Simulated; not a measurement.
**The cluster B2H2O4: single points with varied inputs**

Aim: run the cluster B2H2O4 under a spread of inputs, and see what each costs and gives.

Computed with an electronic-structure code, Gaussian basis. Level: the settings change from run to run.

1 further run of the same task is left out (set aside as unsound or not needed). Runs told in other sessions of the task aren't counted.

## 1. The molecule

The structure was relaxed beforehand with PBE0-D4/def2-SVP.

8 atoms, charge 0, spin multiplicity 1.

Atoms are counted from 1 here; the program's logs count them from 0.

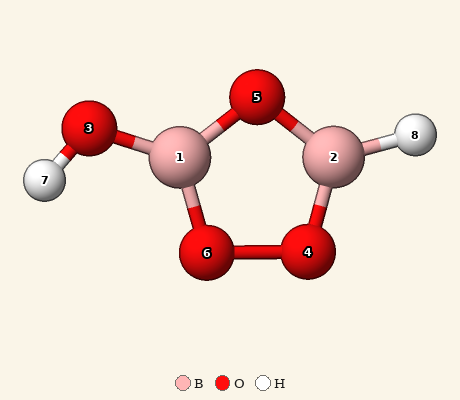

The geometry (boron pink, oxygen red, hydrogen white); atoms are numbered from 1 in the order of the file.

## 2. PBE/6-31G*

This run has charge +1, multiplicity 2, D4 dispersion.

The input, in.yaml:

```yaml
crystal:
  periodic: [false, false, false]
  atoms:
    - {symbol: B, position_ang: [0.669213, 0.249049, -0.095072]}
    - {symbol: B, position_ang: [-1.421789, -0.019189, 0.420747]}
    - {symbol: O, position_ang: [1.892674, 0.780207, -0.236253]}
    - {symbol: O, position_ang: [-1.045590, -1.186135, -0.193475]}
    - {symbol: O, position_ang: [-0.400394, 0.881845, 0.499184]}
    - {symbol: O, position_ang: [0.330536, -1.019808, -0.537313]}
    - {symbol: H, position_ang: [2.517363, 0.194668, -0.675957]}
    - {symbol: H, position_ang: [-2.542004, 0.119363, 0.818140]}
basis:
  gaussian: {orbitals: "6-31G*"}
total_charge: 1
magnetization: {spin_polarized: true, initial_magnetization: 1}
hamiltonian: {xc: {name: PBE}, dispersion: d4}
output: {forces: true}
```

Started as:

```bash
$ dft run in.yaml --threads 4 --pin off --events-out ev --progress --plain --max-ram 3916MiB
```

What it wrote:

```text
Functional definition: PBE
  name "PBE"
  cite "Perdew, Burke & Ernzerhof, Phys. Rev. Lett. 77, 3865 (1996) doi:10.1103/PhysRevLett.77.3865"
  parent pbe
  parameter kappa = 0.804
  parameter beta = 0.06672455060314922
  exchange = pbe_x(kappa = kappa, mu = beta*pi^2/3)
  correlation = pbe_c(beta = beta)
910 factors; their error is unknown
mean field evaluation 1: about -9533.7133 eV, gradient 7.2e1 eV
mean field evaluation 2: about -9402.2997 eV, gradient 1.7e2 eV
mean field evaluation 4: about -9546.6644 eV, gradient 4.6e1 eV
mean field evaluation 8: about -9555.6709 eV, gradient 2.8e0 eV
mean field evaluation 16: about -9555.6432 eV, gradient 1.1e-3 eV
mean field evaluation 32: about -9553.8508 eV, gradient 4.5e0 eV
mean field -9555.64322541 eV, -351.1634114862 hartree, gradient 4.3e-5 eV, S^2 0.753423; 4 other end points of the search recorded, 0 dependent functions left out
the calculation of the forces begins
reference -9555.64324493 eV, -351.1634122035 hartree; 22, 21 occupied and 72, 73 virtual orbitals, 910 factors
Total energy: -9555.77067098 eV, -351.1680950244 hartree
Atom 0 at     0.669213     0.249049    -0.095072 Å, force     0.007167     2.247228     0.962318 eV/Å
Atom 1 at    -1.421789    -0.019189     0.420747 Å, force    -1.365701     2.777406     1.603605 eV/Å
Atom 2 at     1.892674     0.780207    -0.236253 Å, force    -0.541919     0.391709     0.331502 eV/Å
Atom 3 at    -1.045590    -1.186135    -0.193475 Å, force     1.758850    -2.206773    -1.477516 eV/Å
Atom 4 at    -0.400394     0.881845     0.499184 Å, force    -0.063869     0.098564     0.061496 eV/Å
Atom 5 at     0.330536    -1.019808    -0.537313 Å, force    -1.032177    -2.553877    -0.784451 eV/Å
Atom 6 at     2.517363     0.194668    -0.675957 Å, force     1.124893    -0.571172    -0.584465 eV/Å
Atom 7 at    -2.542004     0.119363     0.818140 Å, force     0.112756    -0.183084    -0.112488 eV/Å
Dipole moment:     0.249682    -0.196631    -0.159706 e Å
```

Run time: 2.3 s. Hardware: 4 threads of Intel Xeon Platinum 8259CL at 2.50GHz, shared host.

Largest force 3.486 eV/Å, ⟨S²⟩ 0.753.

## 3. B2GP-PLYP/cc-pVDZ

This run has charge +1, multiplicity 2, a grid of angular degree 23, the search for lower states set to full.

in.yaml, as its differences from that of step 2:

```diff
@@ -12,6 +12,6 @@
 basis:
-  gaussian: {orbitals: "6-31G*"}
+  gaussian: {orbitals: cc-pVDZ, final_grid: {core_spheres: 8, valence_spheres: 7, degree: 23}}
 total_charge: 1
 magnetization: {spin_polarized: true, initial_magnetization: 1}
-hamiltonian: {xc: {name: PBE}, dispersion: d4}
-output: {forces: true}
+hamiltonian: {xc: {name: B2GP-PLYP}}
+scf: {lower_state_search: full}
```

Launched as before.

What it wrote:

```text
Functional definition: B2GP-PLYP
  name "B2GP-PLYP"
  cite "Karton, Tarnopolsky, Lamère, Schatz & Martin, J. Phys. Chem. A 112, 12868 (2008) doi:10.1021/jp801805p"
  cite "Becke, Phys. Rev. A 38, 3098 (1988) doi:10.1103/PhysRevA.38.3098"
  cite "Lee, Yang & Parr, Phys. Rev. B 37, 785 (1988) doi:10.1103/PhysRevB.37.785"
  parameter a = 0.65
  parameter c = 0.36
  exchange = (1 - a)*b88_x + a*exact_x
  correlation = (1 - c)*lyp_c + c*(mp2_os + mp2_ss)
865 factors; integrals over basis functions are off by at most 8.3e-4 eV
mean field evaluation 1: about -9538.1803 eV, gradient 4.5e1 eV
mean field evaluation 2: about -9538.3481 eV, gradient 4.5e1 eV
mean field evaluation 4: about -9545.2986 eV, gradient 7.9e0 eV
mean field evaluation 8: about -9545.5770 eV, gradient 6.9e-1 eV
mean field evaluation 16: about -9545.5959 eV, gradient 6.0e-2 eV
mean field evaluation 32: about -9545.5963 eV, gradient 7.1e-5 eV
mean field evaluation 64: about -9502.3837 eV, gradient 7.7e1 eV
mean field evaluation 96: about -9545.5963 eV, gradient 5.4e-4 eV
mean field evaluation 128: about -9545.5963 eV, gradient 1.2e-2 eV
mean field evaluation 160: about -9545.5925 eV, gradient 1.5e-1 eV
mean field evaluation 192: about -9544.6075 eV, gradient 3.3e0 eV
mean field evaluation 224: about -9545.5610 eV, gradient 3.8e-1 eV
mean field -9545.59634222 eV, -350.7941953391 hartree, gradient 6.4e-6 eV, S^2 0.767735; 9 other end points of the search recorded, 0 dependent functions left out
6 core orbitals not correlated: weight in the atoms' cores, before any rotation towards them, 1.000 or more for the frozen orbitals, at most 0.000 for the correlated occupied ones
reference -9545.59644002 eV, -350.7941989329 hartree; 16, 15 occupied and 72, 73 virtual orbitals, 865 factors
second order -28.12527927 eV of doubles, -0.00000000 eV of singles
Total energy: -9555.72154055 eV, -351.1662895146 hartree
```

Run time: 6.5 s. Hardware: 4 threads of Intel Xeon Platinum 8259CL at 2.50GHz, shared host.

⟨S²⟩ 0.768.

## 4. PBE0/cc-pVTZ

Set apart from the defaults: D3(BJ) with three-body dispersion.

in.yaml, as its differences from that of step 3:

```diff
@@ -12,6 +12,3 @@
 basis:
-  gaussian: {orbitals: cc-pVDZ, final_grid: {core_spheres: 8, valence_spheres: 7, degree: 23}}
-total_charge: 1
-magnetization: {spin_polarized: true, initial_magnetization: 1}
-hamiltonian: {xc: {name: B2GP-PLYP}}
-scf: {lower_state_search: full}
+  gaussian: {orbitals: cc-pVTZ}
+hamiltonian: {xc: {name: PBE0}, dispersion: d3bjatm}
```

The command is unchanged.

What it wrote:

```text
Functional definition: PBE0
  name "PBE0"
  cite "Adamo & Barone, J. Chem. Phys. 110, 6158 (1999) doi:10.1063/1.478522"
  cite "Perdew, Burke & Ernzerhof, Phys. Rev. Lett. 77, 3865 (1996) doi:10.1103/PhysRevLett.77.3865"
  parent pbe
  parameter a = 0.25
  parameter kappa = 0.804
  parameter beta = 0.06672455060314922
  exchange = (1 - a)*pbe_x(kappa = kappa, mu = beta*pi^2/3) + a*exact_x
  correlation = pbe_c(beta = beta)
1212 factors; their error is unknown
mean field evaluation 1: about -9563.8536 eV, gradient 6.5e1 eV
mean field evaluation 2: about -9558.1321 eV, gradient 8.7e1 eV
mean field evaluation 4: about -9570.1759 eV, gradient 4.1e0 eV
mean field evaluation 8: about -9570.2105 eV, gradient 7.7e-2 eV
mean field evaluation 16: about -9570.2024 eV, gradient 2.3e-4 eV
mean field -9570.20242167 eV, -351.6984520804 hartree, gradient 3.7e-5 eV, S^2 0.000000; 0 other end points of the search recorded, 0 dependent functions left out
reference -9570.20244995 eV, -351.6984531195 hartree; 22, 22 occupied and 186, 186 virtual orbitals, 1212 factors
Total energy: -9570.31208437 eV, -351.7024821099 hartree
```

Run time: 1.7 s. Hardware: 4 threads of Intel Xeon Platinum 8259CL at 2.50GHz, shared host.

## 5. LC-wPBE/cc-pVTZ

This run has coordinates scaled by 1.05.

The input, in.yaml:

```yaml
crystal:
  periodic: [false, false, false]
  atoms:
    - {symbol: B, position_ang: [0.702674, 0.261501, -0.099826]}
    - {symbol: B, position_ang: [-1.492878, -0.020149, 0.441785]}
    - {symbol: O, position_ang: [1.987307, 0.819217, -0.248066]}
    - {symbol: O, position_ang: [-1.097870, -1.245441, -0.203149]}
    - {symbol: O, position_ang: [-0.420413, 0.925937, 0.524143]}
    - {symbol: O, position_ang: [0.347063, -1.070798, -0.564179]}
    - {symbol: H, position_ang: [2.643232, 0.204402, -0.709755]}
    - {symbol: H, position_ang: [-2.669104, 0.125331, 0.859047]}
basis:
  gaussian: {orbitals: cc-pVTZ}
hamiltonian: {xc: {name: LC-wPBE}}
scf: {omitted_lower_state_checks: [starts]}
```

The command is unchanged.

What it wrote:

```text
Functional definition: LC-wPBE
  name "LC-wPBE"
  cite "Vydrov & Scuseria, J. Chem. Phys. 125, 234109 (2006) doi:10.1063/1.2409292"
  cite "Heyd & Scuseria, J. Chem. Phys. 120, 7274 (2004) doi:10.1063/1.1668634"
  cite "Ernzerhof & Perdew, J. Chem. Phys. 109, 3313 (1998) doi:10.1063/1.476928"
  cite "Perdew, Burke & Ernzerhof, Phys. Rev. Lett. 77, 3865 (1996) doi:10.1103/PhysRevLett.77.3865"
  parent pbe
  parameter omega = 0.4/bohr
  exchange = pbe_x_sr(omega) + exact_x_lr(omega)
  correlation = pbe_c
these checks for a lower state are left out or cut short: starts
1212 factors; their error is unknown
340 factors; integrals over basis functions are off by at most 2.2e-5 eV
mean field evaluation 1: about -9567.5386 eV, gradient 6.3e1 eV
mean field evaluation 2: about -9567.7644 eV, gradient 6.6e1 eV
mean field evaluation 4: about -9573.9621 eV, gradient 3.1e0 eV
mean field evaluation 8: about -9573.9809 eV, gradient 1.3e-1 eV
mean field evaluation 16: about -9573.9399 eV, gradient 4.7e-4 eV
mean field -9573.93990470 eV, -351.8358020483 hartree, gradient 6.0e-5 eV, S^2 0.000000; 0 other end points of the search recorded, 0 dependent functions left out
reference -9573.93990471 eV, -351.8358020485 hartree; 22, 22 occupied and 186, 186 virtual orbitals, 1212 factors
Total energy: -9573.93990471 eV, -351.8358020485 hartree
Checks for a lower state left out: starts
```

Run time: 1.7 s. Hardware: 4 threads of Intel Xeon Platinum 8259CL at 2.50GHz, shared host.

## 6. The runs in one table

| level | charge | multiplicity | geometry | functions | energy (eV) | time |
| --- | --- | --- | --- | --- | --- | --- |
| PBE/6-31G* | 1 | 2 | relaxed | 94 | -9555.771 | 2.3 s |
| B2GP-PLYP/cc-pVDZ | 1 | 2 | relaxed | 94 | -9555.722 | 6.5 s |
| PBE0/cc-pVTZ | 0 | 1 | relaxed | 208 | -9570.312 | 1.7 s |
| LC-wPBE/cc-pVTZ | 0 | 1 | scaled | 208 | -9573.940 | 1.7 s |

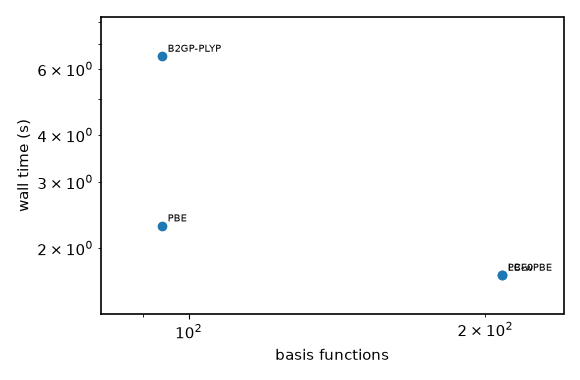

Wall time against the number of basis functions (shared host).

## 7. Summary of results

| quantity | value |
| --- | --- |
| runs | 4 |
| quickest | PBE0/cc-pVTZ, 1.7 s |
| slowest | B2GP-PLYP/cc-pVDZ, 6.5 s |

What this shows: The runs differ in state or geometry as well as level, so their energies can't be set against each other. B2GP-PLYP/cc-pVDZ took 4 times as long as PBE0/cc-pVTZ. The jobs differ in tasks and options as well as level.
